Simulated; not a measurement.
# Run report: ZrS, single-point calculation

The run: single-point calculation of ZrS (2 atoms in the cell). Method and program: DFT PBE, scalar-relativistic, plane waves, PAW, PAW set soft_1, no spin polarisation.

The structure derives from an entry of the Crystallography Open Database. Figures and captions count atoms from 1; the log counts them from 0 in places.

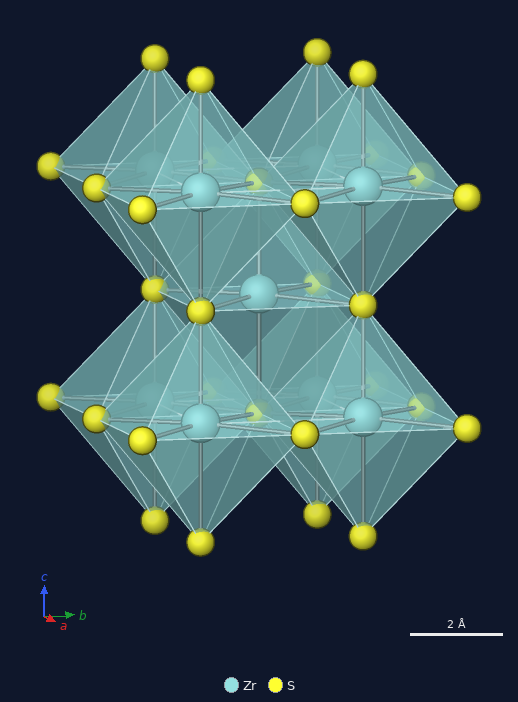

*The input geometry (polyhedral view of the cell 2 times as large as that of the calculation, set on its symmetry axes, seen slightly off an axis; polyhedra are completed across the faces of the cell).*

The input:
```yaml
crystal:
  lattice:
    - [0.0, 2.6144917853, 2.6144917853]
    - [2.5535741267, 0.0, 2.6144917853]
    - [2.5535741267, 2.6144917853, 0.0]
  atoms:
    - { symbol: Zr, position: [-0.0040528376, 0.0040528376, 0.0040528376] }
    - { symbol: S, position: [0.5115318779, 0.4884681221, 0.4884681221] }
basis:
  ecutwfc: 420
kpoints:
  mp_grid: { grid: [14, 14, 14] }
hamiltonian:
  xc: pbe
  pseudopotentials: { kind: paw, paw: { folder: soft_1 } }
scf:
  occupations: { method: gaussian, width: 0.15 }
output:
  forces: true
  stress: true
  eigenvalues: true
  write_density: true
  write_potential: true
  elf: true
  volumetric_format: npy
```

Run on 1 thread of Arm Neoverse N1, 98 GiB of memory available, shared host.

Run as:
```bash
dft run input.yaml --threads 1 --pin off --max-ram 2048MiB --backend cpu --events-out ev --progress --plain --runs-dir out
```

Log:
```
Engine: dft, aarch64-unknown-linux-gnu
Pseudopotentials: kind: paw
Pseudopotential: Zr, paw, valence charge 12, recommended cutoff 420 eV (normal), [file]
Pseudopotential: S, paw, valence charge 6, recommended cutoff 420 eV (normal), [file]
Functional definition: PBE
  parameter kappa = 0.804
  parameter beta = 0.06672455060314922
  exchange = pbe_x(kappa = kappa, mu = beta*pi^2/3)
  correlation = pbe_c(beta = beta)
Crystal: 2 atoms, lattice volume = 34.910 Å³
Basis set: ecut = 420 eV, 693 PW (Γ), exchange–correlation on 50×50×50 points (8 copies of the dense FFT grid, shifted against one another)
Bands: 13, of which v1, the nominal top of the filled ones, is band 9 counted from 1 (8 counted from 0)
Symmetry: 8 space group operations
Space group: I4mm (ITA 107), of the structure as read, at distance tolerance 3.3e-5 Å
k-points: 244 of 2744 (time reversal used)
Non-local potential: Zr, projectors of the file, l = 0: 3, l = 1: 2, l = 2: 2, l = 3: 1
Non-local potential: S, projectors of the file, l = 0: 2, l = 1: 2, l = 2: 1
PAW form: soft (Blöchl's): semilocal exchange-correlation on the pseudo side does not see the compensation charge
PAW one-centre angular grid: Zr, 590 points (default); XC on 64 Gauss nodes
PAW one-centre angular grid: S, 110 points (default); XC on 64 Gauss nodes
Initial density: superposition of atomic densities (chi_scale 0.1, normalization cell, long waves kept (reshape's long-wave potential 0.00 eV rms))
Initial wavefunctions: pseudopotential atomic-orbital guess
Functional: x = pbe(κ = 0.804, μ = 0.2195149727645171), c = pbe(β = 0.06672455060314922)
SCF iter   1: F=—  HF=-5088.744609 eV  |F-HF|=—  |Δ(HF+E_count)|=         —  Δρ=2.85e-2  dr2=3.01e-1  ethr=3.10e-3  ⟨swp⟩=6.1  Hψ=44418  notcnv=0
automatic band count: the SCF goes on with 17 bands, as 13 were too few: the levels above may hold too much charge
preconditioner: auto → Kerker (q_TF=auto, 2.443 Å⁻¹)  [metal: Δε(μ)=0.013 eV  Ē_g=11.511 eV  σ=0.150 eV  W_gap=0.05  n_scr=12 (ndim 8)  ℏωp=19.9 eV  f_vac=0.000  D(μ)=1.55/eV (n_scr^D=14)]
SCF iter   2: F=—  HF=-5088.681302 eV  |F-HF|=—  |Δ(HF+E_count)|=   6.33e-2  Δρ=1.37e-2  dr2=5.73e-2  ethr=1.67e-3  ⟨swp⟩=1.7  Hψ=6405  notcnv=0  defer=334
SCF iter   3: F=—  HF=-5088.667129 eV  |F-HF|=—  |Δ(HF+E_count)|=   1.42e-2  Δρ=2.83e-3  dr2=2.26e-3  ethr=3.18e-4  ⟨swp⟩=2.1  Hψ=4546  notcnv=0  defer=334
SCF iter   4: F=—  HF=-5088.666969 eV  |F-HF|=—  |Δ(HF+E_count)|=   1.60e-4  Δρ=5.13e-4  dr2=9.14e-5  ethr=1.26e-5  ⟨swp⟩=2.4  Hψ=4558  notcnv=0  defer=334
SCF iter   5: F=—  HF=-5088.666985 eV  |F-HF|=—  |Δ(HF+E_count)|=   1.57e-5  Δρ=1.26e-4  dr2=5.45e-6  ethr=5.08e-7  ⟨swp⟩=2.2  Hψ=5180  notcnv=0  defer=396
SCF iter   6: F=—  HF=-5088.666987 eV  |F-HF|=—  |Δ(HF+E_count)|=   1.89e-6  Δρ=2.76e-5  dr2=3.28e-7  ethr=3.03e-8  ⟨swp⟩=2.2  Hψ=4787  notcnv=0  defer=396
SCF iter   7: F=-5088.666987 eV  HF=-5088.666987 eV  |F-HF|=4.55e-12  |Δ(HF+E_count)|=   2.27e-8  Δρ=4.06e-6  dr2=4.93e-9  ethr=5.56e-10  ⟨swp⟩=14.0  Hψ=28930  notcnv=0
SCF 1 converged in 7 iterations: F = -5088.666987 eV  dr2 = 4.93e-9
  greatest PAW one-centre occupation: 0.996 electrons in one spin orbital (limit 2), on the Zr atom at site 0 (counted from 0), in its partial waves of l = 0
```

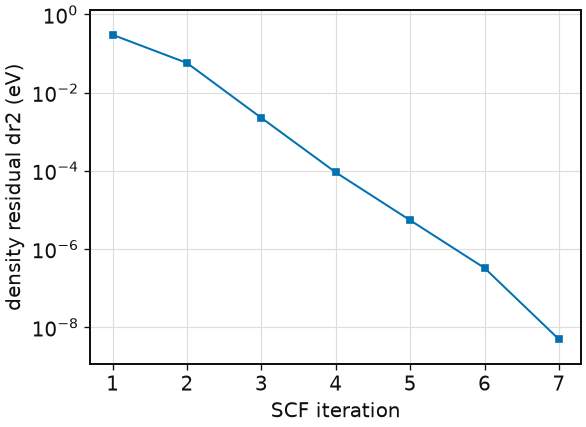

*Convergence of the self-consistent field: density residual dr2 against the SCF iteration.*

The residual falls at every step.

```
SCF converged after 7 iterations
Free energy (F): -5088.666987 eV
Harris-Foulkes:  -5088.666987 eV  (|F-HF|=4.55e-12)
Internal energy: -5088.650644 eV  (E = F + TS)
E sigma→0 (E₀):  -5088.658815 eV
Entropy (-TS):   -0.016343 eV (-8.172 meV/atom)
Fermi energy:    15.167438 eV
--- Per-component energies (eV) ---
  E_band       = -62.771649
  E_kinetic    = 428.687355
  E_local      = -662.651740  (includes V_loc(G=0)·N_el)
  E_nonlocal   = 108.835192
  E_hartree    = 218.163366
  E_xc         = -246.622002
  E_vxc        = -269.691566  (∫ρ·V_xc dr)
  E_paw        = -3572.664969  (= ΣΔE_a)
  E_vpaw       = -104.276949  (= ΣTr[D̂ρ^β])
  E_aug_tail   = -0.000024  (compensation charges beyond the density's cutoff)
  E_ewald      = -1362.397821
  E_smearing   = -0.016343  (= −TS)
  E_closure    = 0.000000  (closes the sum)
  Σ components = -5088.666987   (vs F -5088.666987, Δ=0.00e0)
--- Forces (eV/Å), atoms counted from 1 ---
  atom   1  Zr    -0.65386000    -0.00000000     0.00000000
  atom   2  S      0.65383366    -0.00000000     0.00000000
  max |Σ_I F_I| component: 2.63e-5 eV/Å
--- Stress (GPa, compression-positive) ---
       10.243298       0.000000       0.000000
        0.000000       0.946901       0.000000
        0.000000       0.000000       0.946901
  P = ⅓ Tr σ = 4.0457 GPa (40.457 kbar)
--- Band table (eV; the first three rows and the last of 244) ---
  k-point 0: bands = ["-34.7439", "-12.7324", "-12.7059", "-12.7059", "-0.8503", "11.5346", "11.5346", "11.5979", "13.7389", "13.7389", "13.9301", "14.4181", "14.5764", "17.3602", "22.3470", "27.4078", "27.7035"]
  k-point 1: bands = ["-34.7423", "-12.7446", "-12.7158", "-12.7079", "-0.7804", "11.0947", "11.2739", "11.3886", "13.8296", "13.8335", "14.0620", "14.7936", "14.9630", "17.6632", "22.5747", "27.0481", "27.3879"]
  k-point 2: bands = ["-34.7380", "-12.7970", "-12.7251", "-12.7137", "-0.5799", "10.2611", "10.7352", "10.8137", "14.1069", "14.1145", "14.3144", "15.6707", "15.8513", "18.4320", "23.1267", "26.1871", "26.6057"]
  k-point 243: bands = ["-34.7040", "-12.9370", "-12.8926", "-12.8844", "0.3871", "8.9002", "8.9919", "9.2354", "14.7570", "16.0474", "16.9249", "17.6047", "17.6536", "22.6054", "23.0376", "23.7290", "25.1559"]
```

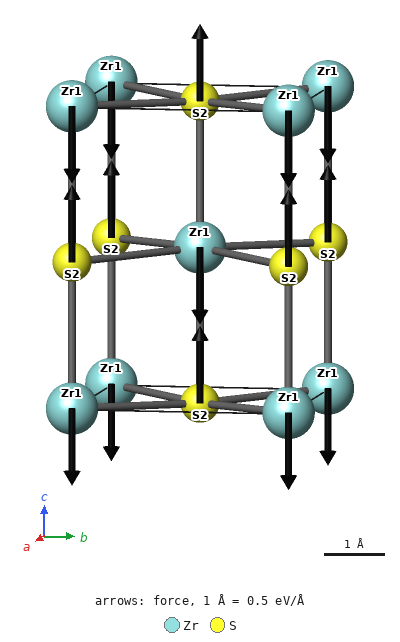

*Forces on the atoms as black arrows (ball-and-stick view of the cell 2 times as large as that of the calculation, set on its symmetry axes, seen slightly off an axis; atoms are numbered from 1 in the order of the input).*

The largest act on Zr1 (0.65 eV/Å); S2 (0.65 eV/Å). The geometry is not a stationary point of this energy.

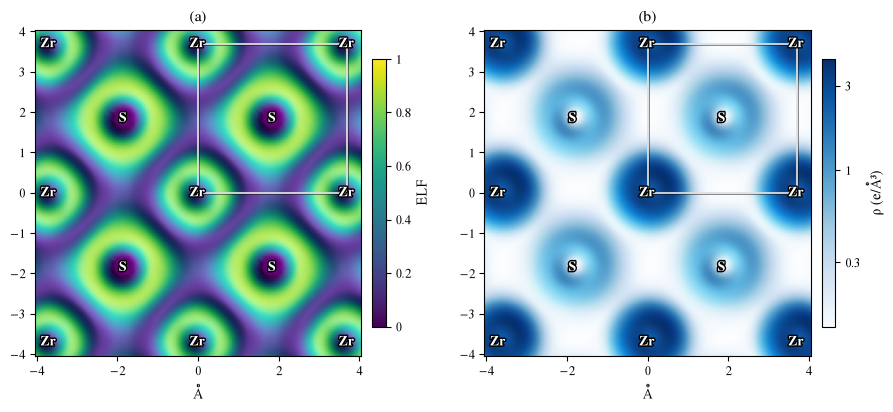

*(a) electron localisation function; (b) valence pseudo-density on the (001) plane of the conventional cell.*

Zr–S (2.62 Å): the density is about 0.34 e/Å³ at the midpoint; the ELF is about 0.25 at the midpoint (a polar contact without a shared pair, in a metal). Away from the nuclei the density in this plane falls to 0.13 e/Å³ at its lowest. The strong features right at Zr lie inside the PAW spheres (semicore, d or f shells) and say nothing about bonding. In a PAW calculation such maps are meaningful between the atoms, not at the nuclei.

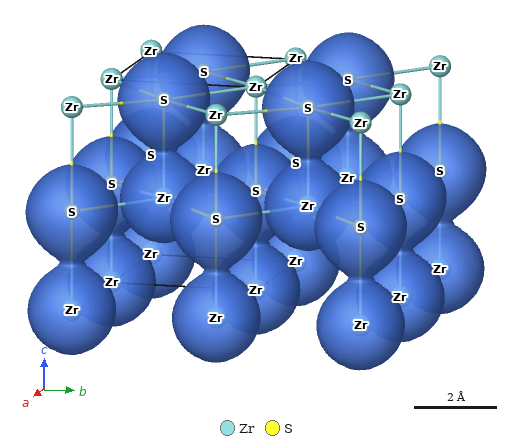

*Isosurface of the valence charge density (pseudo) at 0.4 e/Å³ (blue), seen slightly off an axis. Sticks mark near contacts. The outline is the cell set on symmetry axes.*

At this value the density breaks into separate islands; it holds about 75 % of the electrons treated as valence (semicore included). It is pinched off along the Zr–S (2.62 Å) contacts. On the grid the lowest density along these lines, outside the cores, is 0.45 e/Å³ (Zr–S, 2.47 Å) and 0.33 e/Å³ (Zr–S, 2.62 Å).

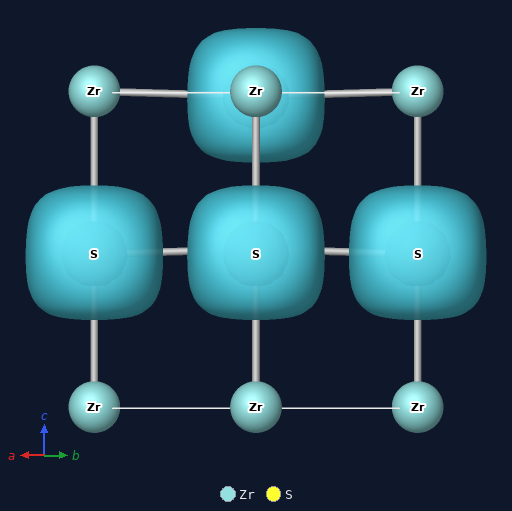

*Isosurface of the ELF at 0.6 (cyan), seen along [110]. Core shells and regions of very low density are left out. Sticks mark near contacts. The outline is the cell set on symmetry axes.*

Profiles from the grid: Zr–S (2.47 Å): the ELF is about 0.30 at the midpoint; no shared pair; the contact is polar. Zr–S (2.62 Å): the ELF is about 0.25 at the midpoint (no shared pair; the contact is polar).

Summary:

```csv
quantity,value
outcome,converged
space group (tolerance 0.01 Å),I4mm (107)
electrons treated,18
free energy,−5088.6670 eV
Fermi energy,15.167 eV
gap on the k-point mesh,none (metallic)
pressure,4.05 GPa
largest force (length of the vector),0.654 eV/Å
wall time,36 s
peak memory,0.41 GiB
```
